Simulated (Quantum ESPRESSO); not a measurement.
# Vibrational modes of KMgH₃

KMgH₃ (space group Pm3̄m, No. 221); a = 3.914 Å. Drawn are three of the zone-centre modes. The arrows give direction and relative size of each atom's displacement. Modes computed with LDA in Quantum ESPRESSO (a plane-wave cutoff of 1252 eV and 8 × 8 × 8 k-points), at the computed lattice constants.

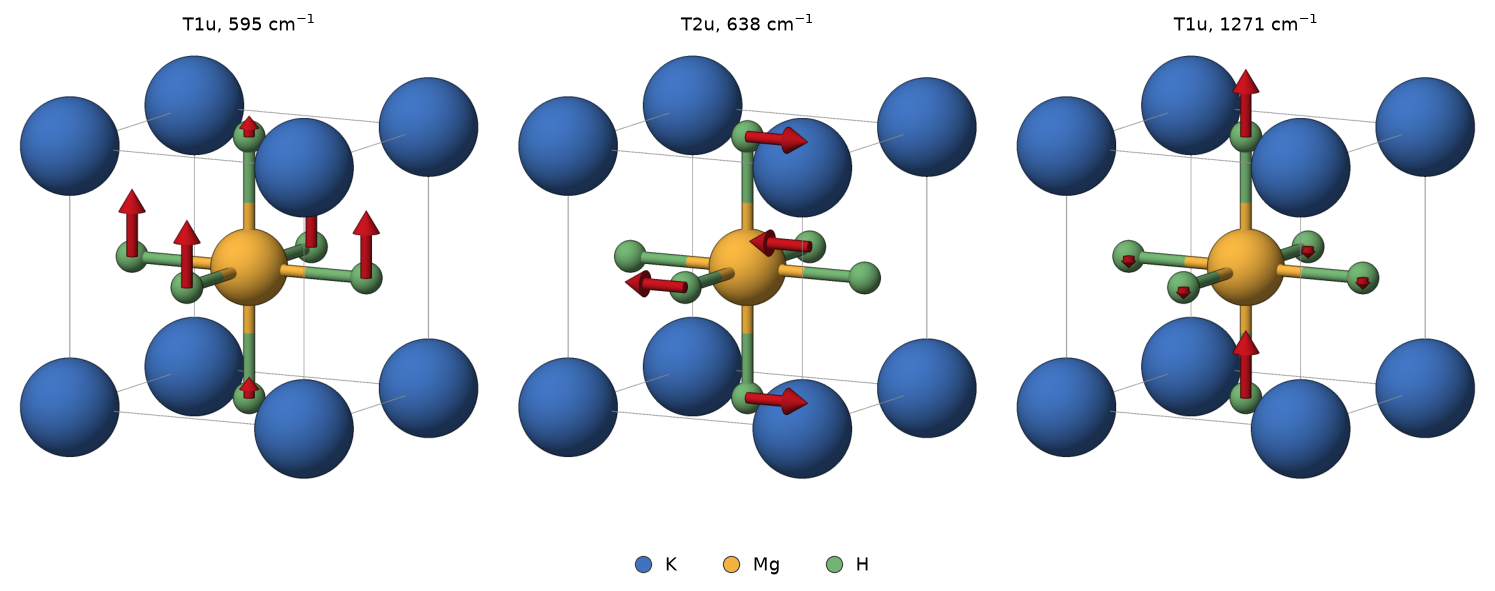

- The T1u mode at 595 cm⁻¹ is threefold, so the motion can also point elsewhere; in it H has 94 % of the kinetic energy. It absorbs infrared light.
- The T2u mode at 638 cm⁻¹ is threefold, so the motion can also point elsewhere; in it only H atoms move. It absorbs no infrared light.
- The T1u mode at 1271 cm⁻¹ is threefold, so the motion can also point elsewhere; in it H has 99 % of the kinetic energy. It absorbs infrared light.
- The electric field that a polar vibration sets up near the zone centre splits off a longitudinal mode at a higher frequency, which isn't drawn here.

Wall times in the study that this comes from, which may hold more runs than are used here (LDA, KMgH3, 5 atoms, k-mesh 8×8×8, cutoff 92 Ry), on shared hosts:

| program | run | hardware | wall time |
| --- | --- | --- | --- |
| Quantum ESPRESSO's pw.x | SCF | 4 MPI ranks of Intel Xeon at 2.70GHz | 16 s |
| Quantum ESPRESSO's ph.x | phonons by linear response | 4 MPI ranks of Intel Xeon at 2.70GHz | 8.8 min |
| Quantum ESPRESSO's dynmat.x | zone-centre modes, IR and Raman | 1 thread of Intel Xeon at 2.70GHz | 0.73 s |

Each time is that of one step. Some steps read the files of earlier runs, which need not all be listed here.

[This study's Quantum ESPRESSO runs used version 7.5.]
